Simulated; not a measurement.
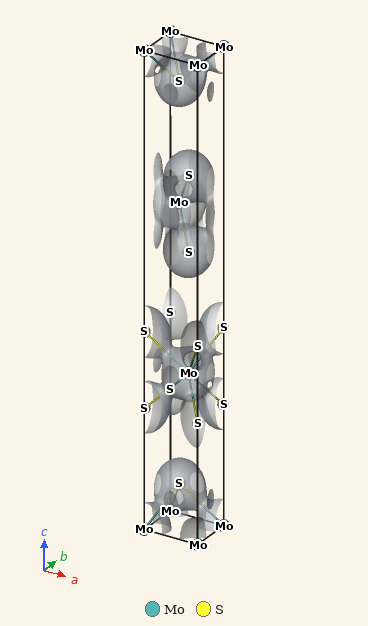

*MoS2. Isosurface of the valence pseudo-density at 0.5 e/Å³ (grey), seen slightly off an axis. Sticks mark near contacts.*

Space group R3m; computed without spin polarisation.

Level of theory: DFT, r2SCAN, PAW with the program's default frozen-core files, scalar-relativistic; relaxation of atoms.

> What does this surface tell about the bonding?

At this value the density is joined into sheets; it holds about 70 % of the electrons treated as valence (semicore included). It bridges the shortest Mo–S (2.40 Å) contacts, where the density stays above the isovalue. On the grid the lowest density along these lines, outside the cores, is 0.62 e/Å³ (Mo–S, 2.40 Å).

> Does the calculation give a band gap?

It is gapped, with a Kohn–Sham gap of 1.4 eV on the k-point mesh (the band edges may lie off the mesh, which would make the gap smaller).

The r2SCAN relaxation behind this (3 atoms in its input) took 35 s (wall time) on 2 threads of Arm Neoverse V2, with a peak memory of 0.54 GiB. The host was shared, and the program was a development build.
